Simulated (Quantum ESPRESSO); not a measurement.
# Bands by layer and vacuum level of monolayer SiS2, part 5 of 6

Aim: the bands that angle-resolved photoemission would see on monolayer SiS2, and the vacuum level.

Quantum ESPRESSO 7.5; DFT, PBEsol, plane waves, ultrasoft GBRV pseudopotentials, scalar-relativistic.

So far, gap on the k-mesh (eV): step 2 (relaxing the atoms) 3.36; step 3 (self-consistent run) 3.35.

## 6. Bands by layer

The bands are solved at chosen points on the fixed potential, and their plane-wave coefficients give each state's share by layer.

File bands.in:

```
&control
  calculation = 'bands'
  prefix = 'pes'
  outdir = './tmp'
  pseudo_dir = './pp'
  verbosity = 'high'
/
&system
  ibrav = 0
  nat = 12
  ntyp = 2
  ecutwfc = 40.0
  ecutrho = 200.0
  occupations = 'smearing'
  nbnd = 49
  smearing = 'fd'
  degauss = 0.00147
/
&electrons
  conv_thr = 7.2e-08
  mixing_beta = 0.3
  electron_maxstep = 120
  mixing_mode = 'local-TF'
  diago_full_acc = .true.
/
ATOMIC_SPECIES
S 32.0600 s_pbesol_v1.4.uspp.F.UPF
Si 28.0850 si_pbesol_v1.uspp.F.UPF
CELL_PARAMETERS angstrom
 7.946856280 0.000000000 0.000000000
 0.000000000 5.879569040 0.000000000
 0.000000000 0.000000000 18.019178750
ATOMIC_POSITIONS crystal
S 0.354614490 0.654721360 0.583939250
S 0.145385510 0.154721360 0.583939250
S 0.896099960 0.689835050 0.576957830
S 0.603900040 0.189835050 0.576957830
Si 0.135631020 0.815584500 0.540112720
Si 0.364368980 0.315584500 0.540112720
Si 0.635630810 0.153015720 0.459887400
Si 0.864369190 0.653015720 0.459887400
S 0.396100020 0.278768190 0.423042150
S 0.103899980 0.778768190 0.423042150
S 0.854614510 0.313881380 0.416060650
S 0.645385490 0.813881380 0.416060650
K_POINTS crystal
36
 0.50000000 0.00000000 0.00000000 1
 0.43750000 0.00000000 0.00000000 1
 0.37500000 0.00000000 0.00000000 1
 0.31250000 0.00000000 0.00000000 1
 0.25000000 0.00000000 0.00000000 1
 0.18750000 0.00000000 0.00000000 1
 ! [... 28 more points ...]
 0.50000000 0.10000000 0.00000000 1
 0.50000000 0.05000000 0.00000000 1
```

The run is started by

```bash
$ OMP_NUM_THREADS=1 mpirun -n 4 pw.x -nk 4 -in bands.in > bands.out
```

The program printed:

```text
[banner, memory and clock lines left out]
Program PWSCF v.7.5 starts

          URL

     Atomic positions and unit cell read from directory:
     ./tmp/pes.save/

     Message from routine setup:
     using ibrav=0 with symmetry is DISCOURAGED, use correct ibrav instead

     G-vector sticks info

     bravais-lattice index     =            0
     lattice parameter (alat)  =      15.0174  a.u.
     unit-cell volume          =    5681.6235 (a.u.)^3
     number of atoms/cell      =           12
     number of atomic types    =            2
     number of electrons       =        64.00
     number of Kohn-Sham states=           49
     kinetic-energy cutoff     =      40.0000  Ry
     charge density cutoff     =     200.0000  Ry
     Exchange-correlation= SLA  PW   PSX  PSC
                           (   1   4  10   8   0   0   0)

     celldm(1)=  15.017382  celldm(2)=   0.000000  celldm(3)=   0.000000
     celldm(4)=   0.000000  celldm(5)=   0.000000  celldm(6)=   0.000000

     crystal axes: (cart. coord. in units of alat)
               a(1) = (   1.000000   0.000000   0.000000 )
               a(2) = (   0.000000   0.739861   0.000000 )
               a(3) = (   0.000000   0.000000   2.267460 )

     reciprocal axes: (cart. coord. in units 2 pi/alat)
               b(1) = (  1.000000  0.000000  0.000000 )
               b(2) = (  0.000000  1.351605  0.000000 )
               b(3) = (  0.000000  0.000000  0.441022 )

     PseudoPot. # 1 for S  read from file:
     ./pp/s_pbesol_v1.4.uspp.F.UPF
     Pseudo is Ultrasoft + core correction, Zval =  6.0
     Generated by new atomic code, or converted to UPF format
     Using radial grid of  907 points,  6 beta functions with:
                l(1) =   0
                l(2) =   0
                l(3) =   1
                l(4) =   1
                l(5) =   2
                l(6) =   2
     Q(r) pseudized with  8 coefficients,  rinner =    1.300   1.300   1.300
                                                       1.300   1.300

     PseudoPot. # 2 for Si read from file:
     ./pp/si_pbesol_v1.uspp.F.UPF
     Pseudo is Ultrasoft + core correction, Zval =  4.0
     Generated by new atomic code, or converted to UPF format
     Using radial grid of  899 points,  6 beta functions with:
                l(1) =   0
                l(2) =   0
                l(3) =   1
                l(4) =   1
                l(5) =   2
                l(6) =   2
     Q(r) pseudized with  8 coefficients,  rinner =    0.900   0.900   0.900
                                                       0.900   0.900

     atomic species   valence    mass     pseudopotential
     S                 6.00    32.06000     S ( 1.00)
     Si                4.00    28.08500     Si( 1.00)

      2 Sym. Ops. (no inversion) found ( 1 have fractional translation)

                                    s                        frac. trans.

      isym =  1     identity

 cryst.   s( 1) = (     1          0          0      )
                  (     0          1          0      )
                  (     0          0          1      )

 cart.    s( 1) = (  1.0000000  0.0000000  0.0000000 )
                  (  0.0000000  1.0000000  0.0000000 )
                  (  0.0000000  0.0000000  1.0000000 )

      isym =  2     inv. 180 deg rotation - cart. axis [1,0,0]

 cryst.   s( 2) = (    -1          0          0      )    f =(  0.5000000 )
                  (     0          1          0      )       ( -0.5000000 )
                  (     0          0          1      )       (  0.0000000 )

 cart.    s( 2) = ( -1.0000000  0.0000000  0.0000000 )    f =(  0.5000000 )
                  (  0.0000000  1.0000000  0.0000000 )       ( -0.3699305 )
                  (  0.0000000  0.0000000  1.0000000 )       (  0.0000000 )

   Cartesian axes

     site n.     atom                  positions (alat units)
         1        S      tau(   1) = (   0.3546145   0.4844028   1.3240589  )
         2        S      tau(   2) = (   0.1453855   0.1144723   1.3240589  )
         3        S      tau(   3) = (   0.8961000   0.5103821   1.3082288  )
         4        S      tau(   4) = (   0.6039000   0.1404516   1.3082288  )
         5        Si     tau(   5) = (   0.1356310   0.6034192   1.2246840  )
         6        Si     tau(   6) = (   0.3643690   0.2334887   1.2246840  )
         7        Si     tau(   7) = (   0.6356308   0.1132104   1.0427763  )
         8        Si     tau(   8) = (   0.8643692   0.4831409   1.0427763  )
         9        S      tau(   9) = (   0.3961000   0.2062497   0.9592312  )
        10        S      tau(  10) = (   0.1039000   0.5761802   0.9592312  )
        11        S      tau(  11) = (   0.8546145   0.2322286   0.9434009  )
        12        S      tau(  12) = (   0.6453855   0.6021591   0.9434009  )

   Crystallographic axes

     site n.     atom                  positions (cryst. coord.)
         1        S      tau(   1) = (  0.3546145  0.6547214  0.5839393  )
         2        S      tau(   2) = (  0.1453855  0.1547214  0.5839393  )
         3        S      tau(   3) = (  0.8961000  0.6898350  0.5769578  )
         4        S      tau(   4) = (  0.6039000  0.1898350  0.5769578  )
         5        Si     tau(   5) = (  0.1356310  0.8155845  0.5401127  )
         6        Si     tau(   6) = (  0.3643690  0.3155845  0.5401127  )
         7        Si     tau(   7) = (  0.6356308  0.1530157  0.4598874  )
         8        Si     tau(   8) = (  0.8643692  0.6530157  0.4598874  )
         9        S      tau(   9) = (  0.3961000  0.2787682  0.4230422  )
        10        S      tau(  10) = (  0.1039000  0.7787682  0.4230422  )
        11        S      tau(  11) = (  0.8546145  0.3138814  0.4160606  )
        12        S      tau(  12) = (  0.6453855  0.8138814  0.4160606  )

     number of k points=    36  Fermi-Dirac smearing, width (Ry)=  0.0015
                       cart. coord. in units 2pi/alat
        k(    1) = (   0.5000000   0.0000000   0.0000000), wk =   0.0555556
        k(    2) = (   0.4375000   0.0000000   0.0000000), wk =   0.0555556
        k(    3) = (   0.3750000   0.0000000   0.0000000), wk =   0.0555556
        k(    4) = (   0.3125000   0.0000000   0.0000000), wk =   0.0555556
        k(    5) = (   0.2500000   0.0000000   0.0000000), wk =   0.0555556
        k(    6) = (   0.1875000   0.0000000   0.0000000), wk =   0.0555556
        k(    7) = (   0.1250000   0.0000000   0.0000000), wk =   0.0555556
        k(    8) = (   0.0625000   0.0000000   0.0000000), wk =   0.0555556
        k(    9) = (   0.0000000   0.0000000   0.0000000), wk =   0.0555556
        k(   10) = (   0.0000000   0.0675803   0.0000000), wk =   0.0555556
        k(   11) = (   0.0000000   0.1351605   0.0000000), wk =   0.0555556
        k(   12) = (   0.0000000   0.2027408   0.0000000), wk =   0.0555556
        k(   13) = (   0.0000000   0.2703210   0.0000000), wk =   0.0555556
        k(   14) = (   0.0000000   0.3379013   0.0000000), wk =   0.0555556
        k(   15) = (   0.0000000   0.4054816   0.0000000), wk =   0.0555556
        k(   16) = (   0.0000000   0.4730618   0.0000000), wk =   0.0555556
[...]
cryst. coord.
[...]
k(   29) = (   0.5000000   0.4000000   0.0000000), wk =   0.0555556
        k(   30) = (   0.5000000   0.3500000   0.0000000), wk =   0.0555556
        k(   31) = (   0.5000000   0.3000000   0.0000000), wk =   0.0555556
        k(   32) = (   0.5000000   0.2500000   0.0000000), wk =   0.0555556
        k(   33) = (   0.5000000   0.2000000   0.0000000), wk =   0.0555556
        k(   34) = (   0.5000000   0.1500000   0.0000000), wk =   0.0555556
        k(   35) = (   0.5000000   0.1000000   0.0000000), wk =   0.0555556
        k(   36) = (   0.5000000   0.0500000   0.0000000), wk =   0.0555556

     Dense  grid:   271337 G-vectors     FFT dimensions: (  72,  54, 160)

     Smooth grid:   194261 G-vectors     FFT dimensions: (  64,  48, 144)

     Dynamical RAM for                 wfc:      18.15 MB

     Dynamical RAM for     wfc (w. buffer):      18.15 MB

     Dynamical RAM for           str. fact:       8.28 MB

     Dynamical RAM for           local pot:       0.00 MB

     Dynamical RAM for          nlocal pot:      80.00 MB

     Dynamical RAM for                qrad:       2.27 MB

     Dynamical RAM for          rho,v,vnew:      26.66 MB

     Dynamical RAM for           G-vectors:      17.01 MB

     Dynamical RAM for          h,s,v(r/c):       0.44 MB

     Dynamical RAM for          <psi|beta>:       0.16 MB

     Dynamical RAM for                 psi:      36.30 MB

     Dynamical RAM for                hpsi:      36.30 MB

     Dynamical RAM for                spsi:      36.30 MB

     Dynamical RAM for      wfcinit/wfcrot:      36.35 MB

     Dynamical RAM for           addusdens:     203.91 MB

     The potential is recalculated from file :
     ./tmp/pes.save/charge-density

     negative rho (up, down):  1.730E-03 0.000E+00
     Starting wfcs are   48 randomized atomic wfcs +    1 random wfcs

     Band Structure Calculation
     Davidson diagonalization with overlap

     Computing kpt #:     1  of     9 on this pool

     Computing kpt #:     2  of     9 on this pool

     Computing kpt #:     3  of     9 on this pool

     Computing kpt #:     4  of     9 on this pool

     Computing kpt #:     5  of     9 on this pool

     Computing kpt #:     6  of     9 on this pool

     Computing kpt #:     7  of     9 on this pool

     Computing kpt #:     8  of     9 on this pool

     Computing kpt #:     9  of     9 on this pool

     ethr =  1.12E-10,  avg # of iterations = 81.8

     End of band structure calculation

          k = 0.5000 0.0000 0.0000 ( 24314 PWs)   bands (ev):

   -17.2439 -17.2439 -15.7457 -15.7457 -15.0901 -15.0901 -14.8656 -14.8656
   -10.7474 -10.7474  -8.5115  -8.5115  -7.8290  -7.8290  -7.1485  -7.1485
    -6.7849  -6.7849  -6.1122  -6.1122  -5.1437  -5.1437  -4.8321  -4.8321
    -4.7251  -4.7251  -4.0894  -4.0893  -4.0026  -4.0026  -3.5984  -3.5984
     0.6035   0.6035   0.9752   0.9752   1.5462   1.5462   1.9281   1.9281
     2.2688   2.2688   2.6720   2.6720   3.0702   3.0702   3.2583   3.2584
     3.5718

          k = 0.4375 0.0000 0.0000 ( 24294 PWs)   bands (ev):

   -17.3051 -17.1763 -15.8352 -15.6605 -15.0990 -15.0813 -14.8857 -14.8465
   -10.8623 -10.6257  -8.5200  -8.5165  -7.8436  -7.8046  -7.2302  -7.0800
    -6.8058  -6.7785  -6.1543  -6.0401  -5.1889  -5.0943  -4.8671  -4.8152
    -4.7855  -4.6465  -4.1711  -4.0559  -3.9978  -3.9440  -3.6006  -3.6001
     0.4902   0.7220   0.9544   0.9728   1.4023   1.6576   1.8950   1.9631
     2.2495   2.2774   2.5990   2.7328   3.0228   3.0818   3.1966   3.2990
     3.5150

          k = 0.3750 0.0000 0.0000 ( 24286 PWs)   bands (ev):

   -17.3593 -17.1029 -15.9276 -15.5806 -15.1074 -15.0734 -14.9062 -14.8293
   -10.9680 -10.5000  -8.5457  -8.5302  -7.8468  -7.7727  -7.3100  -7.0472
    -6.8232  -6.7936  -6.1595  -5.9461  -5.2299  -5.0434  -4.9197  -4.8418
    -4.8007  -4.5542  -4.2362  -4.0964  -3.9070  -3.8835  -3.6067  -3.6057
[...]
3.4660

          k = 0.3125 0.0000 0.0000 ( 24284 PWs)   bands (ev):

[...]
3.4240

          k = 0.2500 0.0000 0.0000 ( 24260 PWs)   bands (ev):

[...]
3.3854

          k = 0.1875 0.0000 0.0000 ( 24262 PWs)   bands (ev):

[...]
3.3487

          k = 0.1250 0.0000 0.0000 ( 24228 PWs)   bands (ev):

[...]
3.3159

          k = 0.0625 0.0000 0.0000 ( 24229 PWs)   bands (ev):

[...]
3.2922

          k = 0.0000 0.0000 0.0000 ( 24217 PWs)   bands (ev):

[...]
3.2835

          k = 0.0000 0.0676 0.0000 ( 24211 PWs)   bands (ev):

[...]
3.3138

          k = 0.0000 0.1352 0.0000 ( 24255 PWs)   bands (ev):

[...]
3.3738

          k = 0.0000 0.2027 0.0000 ( 24241 PWs)   bands (ev):

[...]
3.4498

          k = 0.0000 0.2703 0.0000 ( 24266 PWs)   bands (ev):

[...]
3.5132

          k = 0.0000 0.3379 0.0000 ( 24256 PWs)   bands (ev):

[...]
3.6116

          k = 0.0000 0.4055 0.0000 ( 24278 PWs)   bands (ev):

[...]
3.6996

          k = 0.0000 0.4731 0.0000 ( 24280 PWs)   bands (ev):

[...]
3.7023

[...]
k = 0.5000 0.5406 0.0000 ( 24278 PWs)   bands (ev):

[...]
3.8328

          k = 0.5000 0.4731 0.0000 ( 24306 PWs)   bands (ev):

[...]
3.8152

          k = 0.5000 0.4055 0.0000 ( 24282 PWs)   bands (ev):

[...]
3.7780

          k = 0.5000 0.3379 0.0000 ( 24276 PWs)   bands (ev):

[...]
3.7121

          k = 0.5000 0.2703 0.0000 ( 24270 PWs)   bands (ev):

[...]
3.6506

          k = 0.5000 0.2027 0.0000 ( 24314 PWs)   bands (ev):

[...]
3.6171

          k = 0.5000 0.1352 0.0000 ( 24278 PWs)   bands (ev):

[...]
0.6205   0.6205   0.8623   0.8623   1.5274   1.5274   1.8437   1.8437
     2.3594   2.3594   2.6871   2.6872   2.9936   2.9936   3.3467   3.3467
     3.5962

          k = 0.5000 0.0676 0.0000 ( 24280 PWs)   bands (ev):

   -17.2400 -17.2400 -15.7472 -15.7472 -15.0935 -15.0935 -14.8709 -14.8709
   -10.7329 -10.7329  -8.5221  -8.5221  -7.8245  -7.8245  -7.1581  -7.1581
    -6.7718  -6.7718  -6.1116  -6.1116  -5.1415  -5.1415  -4.8411  -4.8411
    -4.7279  -4.7279  -4.1159  -4.1159  -3.9696  -3.9696  -3.5906  -3.5906
     0.6083   0.6083   0.9434   0.9434   1.5417   1.5418   1.9005   1.9005
     2.2998   2.2998   2.6784   2.6784   3.0416   3.0416   3.2866   3.2866
     3.5790

     XML data file, pseudopotentials, collected wavefunctions

                                        0.00s GPU  (     778 calls)
```

Wall time 8.1 min (4 MPI ranks of Intel Xeon at 2.70GHz, shared host); 33 min of CPU time.

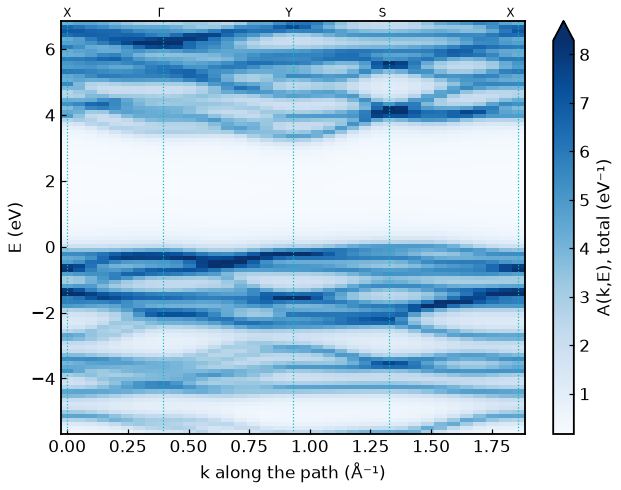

A(k,E), total over k along the path and E. Zero: valence-band maximum.

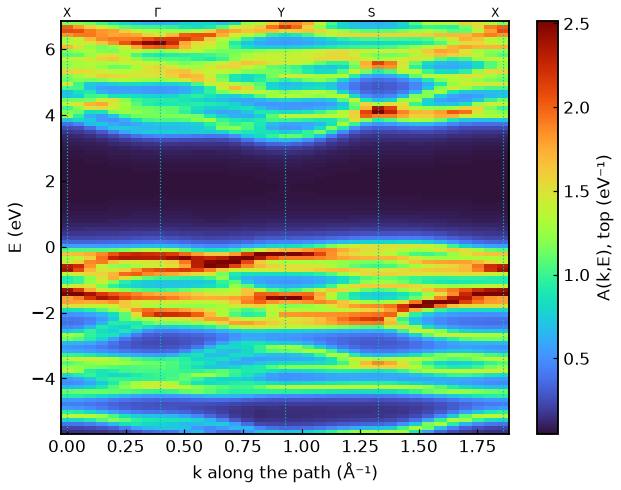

A(k,E), top over k along the path and E. Zero: valence-band maximum.

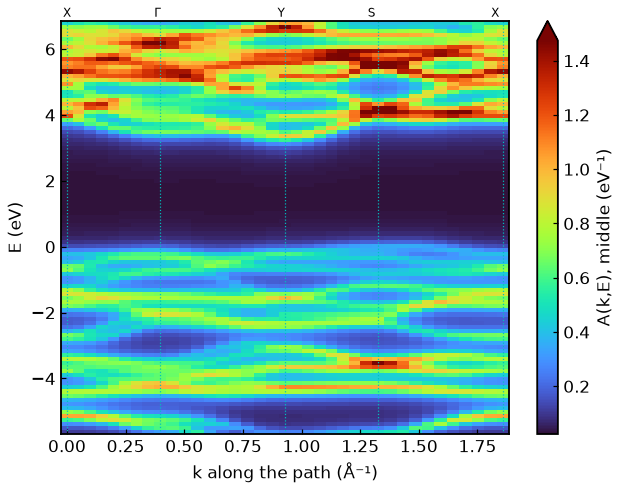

A(k,E), middle over k along the path and E. Zero: valence-band maximum.

(Continued in part 6 of 6.)

[Logs are printed without paths, hosts, clocks, repeated set-up lines and the standing remarks that a program may print on its own settings, such as how far it seeks lower states.]

[Hosts, paths, dates, database ids (printed as entryN), source tags and the programs' standing remarks are cut or masked in the printed files.]

[Maps of the electrostatic potential energy from the unnamed code leave out the sawtooth potential of an applied field or a dipole correction, so their vacuum need not be flat; work functions include it.]
